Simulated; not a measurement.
# Ga₂Pt: single-point calculation

Ga₂Pt (slab, 9 atoms in the cell), computed with DFT, PBE, dispersion d4, plane waves, PAW, no spin polarisation.

The structure derives from an entry of the Crystallography Open Database. Figures and captions count atoms from 1; the log counts them from 0 in places.

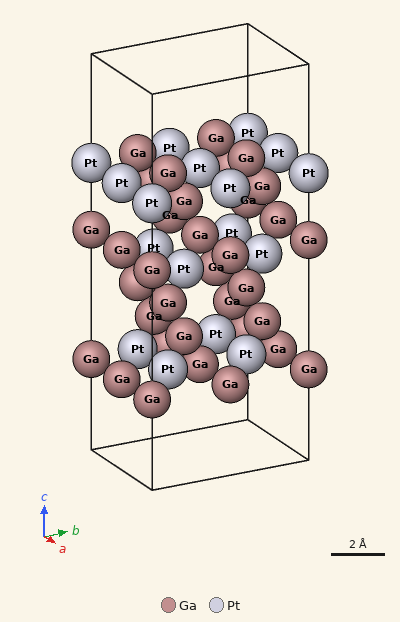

The structure as given in the input (spheres-only view of the 2 × 2 repeat of the cell, with the vacuum cut short, seen slightly off an axis).

### Input
```yaml
crystal:
  lattice:
    - [4.2484265338, 0.0, 0.0]
    - [-2.1242132669, 3.6792453044, 0.0]
    - [0.0, 0.0, 23.6720643479]
  atoms:
    - { symbol: Ga, position: [0.0, 0.0, 0.3252129995] }
    - { symbol: Pt, position: [0.6666666667, 0.3333333333, 0.3551100541] }
    - { symbol: Ga, position: [0.3333333333, 0.6666666667, 0.3900569759] }
    - { symbol: Ga, position: [0.6666666667, 0.3333333333, 0.4639834361] }
    - { symbol: Pt, position: [0.3333333333, 0.6666666667, 0.5000000012] }
    - { symbol: Ga, position: [0.0, 0.0, 0.5360165629] }
    - { symbol: Ga, position: [0.3333333333, 0.6666666667, 0.6099430236] }
    - { symbol: Pt, position: [0.0, 0.0, 0.6448899466] }
    - { symbol: Ga, position: [0.6666666667, 0.3333333333, 0.6747870002] }
basis:
  ecutwfc: 420
kpoints:
  mp_grid: { grid: [9, 9, 1] }
hamiltonian:
  xc: pbe
  dispersion: d4
scf:
  occupations: { method: gaussian, width: 0.1 }
output:
  forces: true
  eigenvalues: true
efield:
  axis: 3
  dipole_correction: true
  ramp_width: 0.04
```

Run as:
```bash
dft run input.yaml --threads 4 --pin off --max-ram 10240MiB --backend cpu --events-out ev --progress --plain --runs-dir out
```

### Output
```
Engine: dft, aarch64-unknown-linux-gnu
Pseudopotentials: kind: paw
Pseudopotential: Ga, paw, valence charge 13, recommended cutoff 420 eV (normal), Ga.paw
Pseudopotential: Pt, paw, valence charge 18, recommended cutoff 420 eV (normal), Pt.paw
Functional definition: PBE
  parameter kappa = 0.804
  parameter beta = 0.06672455060314922
  exchange = pbe_x(kappa = kappa, mu = beta*pi^2/3)
  correlation = pbe_c(beta = beta)
Crystal: 9 atoms, lattice volume = 370.018 Å³
Basis set: ecut = 420 eV, 7213 PW (Γ), exchange–correlation on 60×60×320 points (8 copies of the dense FFT grid, shifted against one another)
Bands: 80, of which v1, the nominal top of the filled ones, is band 66 counted from 1 (65 counted from 0)
Symmetry: 6 space group operations
k-points: 12 of 81 (time reversal used)
Non-local potential: Ga, projectors of the file, l = 0: 2, l = 1: 2, l = 2: 3, l = 3: 1
Non-local potential: Pt, projectors of the file, l = 0: 3, l = 1: 2, l = 2: 2, l = 3: 1
PAW form: soft (Blöchl's): semilocal exchange-correlation on the pseudo side does not see the compensation charge
PAW one-centre angular grid: Ga, 590 points (default); XC on 64 Gauss nodes
PAW one-centre angular grid: Pt, 590 points (default); XC on 64 Gauss nodes
Initial density: superposition of atomic densities (neutral atoms: chi_scale 0, normalization atom), corrected by the library's trained network
Initial wavefunctions: pseudopotential atomic-orbital guess
Functional: x = pbe(κ = 0.804, μ = 0.2195149727645171), c = pbe(β = 0.06672455060314922)
SCF iter   1: F=—  HF=-60274.900984 eV  |F-HF|=—  |Δ(HF+E_count)|=         —  Δρ=3.03e-3  dr2=4.23e-1  ethr=1.77e-3  p=-0.000 e·Å  D=-2.78e-9 V/Å  ΔV_dip=0.00 eV  dr2_dipole=6.92e-7  V_vac-E_F(+/−)=4.13/4.13 eV  ⟨swp⟩=7.1  Hψ=3579  notcnv=0  defer=20
efield: sawtooth ramp at fractional position 0.9800 (placed from the atoms, in the widest stretch of the axis that holds none; the zero of the levels goes with the place), width 0.0400; the density the first Hamiltonian is built on has a dipole p = -0.000 e·Å; the dipole correction subtracts the counter field D = -2.78e-9 V/Å, which shifts the + side's vacuum level by +0.00 eV against the − side's; the planar-averaged density in the ramp window peaks in size at 4.2e-5 e/Å³
preconditioner: auto → LDOS  [insulator: Δε(μ)=0.146 eV  Ē_g=13.696 eV  σ=0.100 eV  W_gap=0.52  n_scr=82 (ndim 8)  ℏωp=20.1 eV  f_vac=0.531  D(μ)=2.31/eV (n_scr^D=8)  ε∞_Penn≈3.1  β→1.0]
SCF iter   2: F=—  HF=-60274.891276 eV  |F-HF|=—  |Δ(HF+E_count)|=   9.71e-3  Δρ=3.00e-3  dr2=2.13e-1  ethr=3.21e-4  p=-0.000 e·Å  D=-1.27e-5 V/Å  ΔV_dip=0.00 eV  dr2_dipole=1.77e-6  V_vac-E_F(+/−)=4.29/4.29 eV  ⟨swp⟩=2.2  Hψ=1421  notcnv=0  defer=89
SCF iter   3: F=—  HF=-60274.865242 eV  |F-HF|=—  |Δ(HF+E_count)|=   2.60e-2  Δρ=3.58e-4  dr2=1.59e-3  ethr=1.61e-4  p=-0.000 e·Å  D=-7.11e-6 V/Å  ΔV_dip=0.00 eV  dr2_dipole=1.08e-7  V_vac-E_F(+/−)=4.24/4.24 eV  ⟨swp⟩=2.0  Hψ=1198  notcnv=0  defer=89
SCF iter   4: F=—  HF=-60274.864084 eV  |F-HF|=—  |Δ(HF+E_count)|=   1.16e-3  Δρ=1.49e-4  dr2=9.13e-5  ethr=1.21e-6  p=-0.000 e·Å  D=-1.88e-6 V/Å  ΔV_dip=0.00 eV  dr2_dipole=1.69e-9  V_vac-E_F(+/−)=4.24/4.24 eV  ⟨swp⟩=2.8  Hψ=1624  notcnv=0  defer=89
SCF iter   5: F=—  HF=-60274.863642 eV  |F-HF|=—  |Δ(HF+E_count)|=   4.42e-4  Δρ=4.14e-5  dr2=5.51e-6  ethr=6.92e-8  p=-0.000 e·Å  D=-1.20e-6 V/Å  ΔV_dip=0.00 eV  dr2_dipole=6.56e-10  V_vac-E_F(+/−)=4.24/4.24 eV  ⟨swp⟩=2.3  Hψ=1737  notcnv=0  defer=87
SCF iter   6: F=—  HF=-60274.863647 eV  |F-HF|=—  |Δ(HF+E_count)|=   4.73e-6  Δρ=1.81e-5  dr2=1.46e-6  ethr=4.17e-9  p=-0.000 e·Å  D=-4.73e-7 V/Å  ΔV_dip=0.00 eV  dr2_dipole=2.83e-10  V_vac-E_F(+/−)=4.24/4.24 eV  ⟨swp⟩=2.5  Hψ=1683  notcnv=0  defer=87
SCF iter   7: F=-60274.863647 eV  HF=-60274.863647 eV  |F-HF|=8.11e-8  |Δ(HF+E_count)|=   3.55e-8  Δρ=3.51e-6  dr2=5.01e-8  ethr=7.58e-11  p=-0.000 e·Å  D=-3.41e-7 V/Å  ΔV_dip=0.00 eV  dr2_dipole=7.65e-12  V_vac-E_F(+/−)=4.24/4.24 eV  ⟨swp⟩=14.3  Hψ=6066  notcnv=0
SCF 1 converged in 7 iterations: F = -60274.863647 eV  dr2 = 5.01e-8
  greatest PAW one-centre occupation: 1.000 electrons in one spin orbital (limit 2), on the Pt atom at site 4 (counted from 0), in its partial waves of l = 0
SCF converged after 7 iterations
Free energy (F): -60274.863647 eV
Harris-Foulkes:  -60274.863647 eV  (|F-HF|=8.11e-8)
Internal energy: -60274.852077 eV  (E = F + TS)
E sigma→0 (E₀):  -60274.857862 eV
Entropy (-TS):   -0.011570 eV (-1.286 meV/atom)
Fermi energy:    3.362223 eV
Dipole field:    D = 0.000002 V/Å  (p = 0.000005 e·Å, saw-weighted, corrected)
Work function:   Φ+ = 4.2369 eV   Φ− = 4.2369 eV
Levels:          The Fermi level and band energies are counted from a zero that moves with the ramp; work functions are not
--- Per-component energies (eV) ---
  E_band       = -2189.617315
  E_kinetic    = 2608.725896
  E_local      = -151352.141866  (includes V_loc(G=0)·N_el)
  E_nonlocal   = 3142.894362
  E_hartree    = 74000.779937
  E_xc         = -1200.690943
  E_vxc        = -1257.089751  (∫ρ·V_xc dr)
  E_paw        = -40294.324897  (= ΣΔE_a)
  E_vpaw       = -3333.564852  (= ΣTr[D̂ρ^β])
  E_aug_tail   = -0.000127  (compensation charges beyond the density's cutoff)
  E_efield     = 0.000000  (sawtooth field / dipole correction)
  E_vefield    = 0.000000  (∫n·V_field dr)
  E_ewald      = 52823.923869
  E_disp       = -4.018308  (pairwise vdW)
  E_smearing   = -0.011570  (= −TS)
  E_closure    = -0.000000  (closes the sum)
  Σ components = -60274.863647   (vs F -60274.863647, Δ=0.00e0)
--- Forces (eV/Å), atoms counted from 1 ---
  atom   1  Ga     0.00000000     0.00000000     0.13525290
  atom   2  Pt     0.00000000     0.00000000     0.17022224
  atom   3  Ga     0.00000000     0.00000000     0.12082661
  atom   4  Ga     0.00000000     0.00000000     0.03780036
  atom   5  Pt     0.00000000     0.00000000     0.00000002
  atom   6  Ga     0.00000000     0.00000000    -0.03780091
  atom   7  Ga     0.00000000     0.00000000    -0.12082575
  atom   8  Pt     0.00000000     0.00000000    -0.17022240
  atom   9  Ga     0.00000000     0.00000000    -0.13525339
  max |Σ_I F_I| component: 3.27e-7 eV/Å
--- Band table (eV; the first three rows and the last of 12) ---
  k-point 0: bands = ["-95.3051", "-95.2413", "-95.2413", "-49.5573", "-49.5573", "-49.5350", "-49.5164", "-49.5164", "-49.5164", "-49.5164", "-49.4057", "-49.4057", "-11.7030", "-11.7030", "-11.6415", "-11.6295", "-11.6295", "-11.5977", "-11.5977", "-11.5878", "-11.5694", "-11.5694", "-11.5313", "-11.5313", "-11.5053", "-11.5016", "-11.4823", "-11.4823", "-11.4711", "-11.4711", "-11.4540", "-11.4540", "-11.4290", "-11.4234", "-11.3733", "-11.3733", "-11.3680", "-11.3680", "-11.2928", "-11.2928", "-11.2845", "-11.2845", "-7.2925", "-6.5444", "-5.5420", "-2.9275", "-2.0001", "-1.4413", "-1.4413", "-1.2693", "-1.2693", "-1.1402", "-1.1402", "-0.1653", "-0.0847", "0.1030", "0.1030", "0.2454", "0.2454", "0.3401", "0.3401", "1.4804", "3.2946", "4.9526", "5.0768", "5.0768", "5.5222", "6.0318", "6.2488", "6.2488", "6.7026", "7.4422", "7.5197", "7.5197", "7.5296", "7.6993", "8.4391", "8.4391", "8.4899", "8.6584"]
  k-point 1: bands = ["-95.3051", "-95.2413", "-95.2413", "-49.5574", "-49.5573", "-49.5349", "-49.5166", "-49.5166", "-49.5165", "-49.5165", "-49.4057", "-49.4057", "-11.6997", "-11.6945", "-11.6420", "-11.6367", "-11.6261", "-11.5956", "-11.5945", "-11.5816", "-11.5678", "-11.5675", "-11.5315", "-11.5298", "-11.5071", "-11.5023", "-11.4854", "-11.4809", "-11.4793", "-11.4718", "-11.4580", "-11.4541", "-11.4275", "-11.4203", "-11.3755", "-11.3722", "-11.3701", "-11.3673", "-11.3003", "-11.2936", "-11.2928", "-11.2852", "-7.1418", "-6.3904", "-5.3791", "-2.9260", "-2.1097", "-1.6871", "-1.3761", "-1.2819", "-1.1879", "-1.1733", "-1.0448", "-0.2105", "-0.0709", "0.0353", "0.0524", "0.2573", "0.3096", "0.3309", "0.4878", "1.5289", "3.4584", "3.7663", "4.3507", "4.6094", "5.5344", "5.6775", "5.7486", "6.1758", "6.2621", "6.7422", "6.8993", "7.5696", "7.7427", "7.9300", "8.5542", "8.5864", "8.6977", "8.8507"]
  k-point 2: bands = ["-95.3051", "-95.2413", "-95.2413", "-49.5579", "-49.5574", "-49.5349", "-49.5171", "-49.5171", "-49.5166", "-49.5166", "-49.4056", "-49.4056", "-11.6909", "-11.6721", "-11.6552", "-11.6345", "-11.6167", "-11.5900", "-11.5841", "-11.5760", "-11.5646", "-11.5618", "-11.5273", "-11.5250", "-11.5163", "-11.5010", "-11.4970", "-11.4864", "-11.4774", "-11.4733", "-11.4668", "-11.4545", "-11.4275", "-11.4195", "-11.3815", "-11.3762", "-11.3733", "-11.3688", "-11.3190", "-11.3141", "-11.2956", "-11.2870", "-6.6984", "-5.9401", "-4.9069", "-2.9551", "-2.4362", "-2.1868", "-1.2801", "-1.2015", "-1.1482", "-0.9602", "-0.7825", "-0.4770", "-0.1626", "-0.0649", "0.0889", "0.2314", "0.3127", "0.3268", "0.7969", "1.6192", "2.2576", "2.9493", "3.5118", "3.6925", "4.1809", "4.6505", "5.0515", "5.7408", "5.9505", "6.5702", "6.8014", "7.5156", "7.7863", "8.1296", "8.5773", "8.6493", "9.0358", "9.1657"]
  k-point 11: bands = ["-95.3051", "-95.2413", "-95.2413", "-49.5584", "-49.5584", "-49.5348", "-49.5176", "-49.5176", "-49.5176", "-49.5176", "-49.4055", "-49.4055", "-11.6570", "-11.6387", "-11.6167", "-11.6167", "-11.6116", "-11.6116", "-11.5737", "-11.5737", "-11.5484", "-11.5416", "-11.5416", "-11.4962", "-11.4962", "-11.4948", "-11.4932", "-11.4901", "-11.4901", "-11.4777", "-11.4538", "-11.4538", "-11.4215", "-11.4148", "-11.4148", "-11.4133", "-11.3945", "-11.3945", "-11.3807", "-11.3803", "-11.3020", "-11.3020", "-4.1211", "-3.8144", "-3.8144", "-3.4285", "-3.1189", "-3.1189", "-1.4700", "-1.4700", "-1.2180", "-0.9778", "-0.9778", "-0.4608", "-0.4104", "-0.2281", "-0.2281", "0.0373", "0.1689", "0.1689", "0.5658", "0.8360", "0.8360", "1.1762", "1.2353", "1.2353", "3.1464", "4.0696", "4.0696", "4.9407", "4.9407", "7.0602", "7.6754", "7.6754", "8.2167", "9.8676", "9.8676", "9.9500", "10.5403", "10.5611"]
```

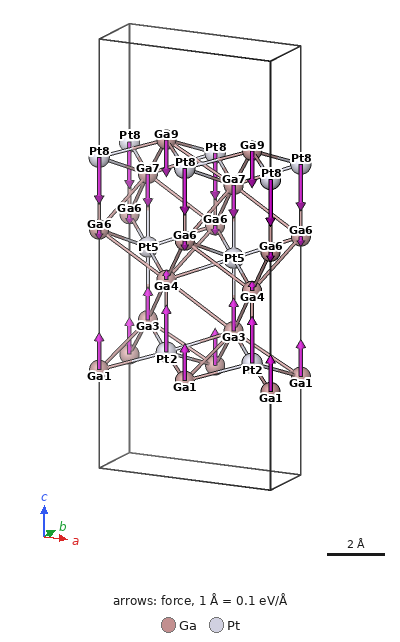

Forces on the atoms as pink arrows (ball-and-stick view of the 2 × 1 repeat of the cell, with the vacuum cut short, seen slightly off an axis; atoms are numbered from 1 in the order of the input). The largest act on Pt2, Pt8 (0.17 eV/Å); Ga1, Ga9 (0.14 eV/Å); Ga3, Ga7 (0.12 eV/Å). The geometry is not a stationary point of this energy.

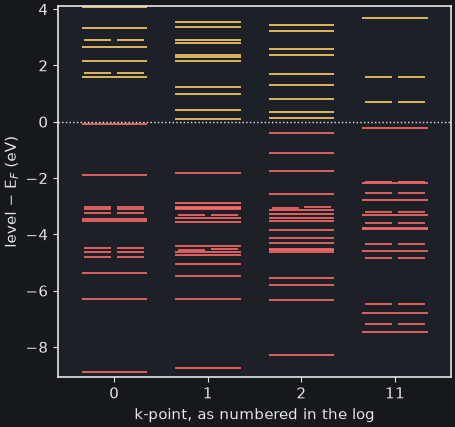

Kohn–Sham levels near the Fermi level (dotted) at the few k-points that the log prints; levels within 0.02 eV of each other stand side by side. The system is metallic on the full mesh.

### Results in brief

- outcome: converged
- electrons treated: 132
- free energy: −60274.8636 eV
- Fermi energy: 3.362 eV
- gap on the k-point mesh: none (metallic)
- largest force (length of the vector): 0.170 eV/Å
- hardware: 4 threads of Arm Neoverse V1, 24 GiB of memory available, shared host
- wall time: 9 s (CPU time 35 s)
- peak memory: 0.98 GiB

### Notes

Settings chosen away from the usual ones: hamiltonian.dispersion set to d4. Spin–orbit coupling is left out, which matters for Pt.
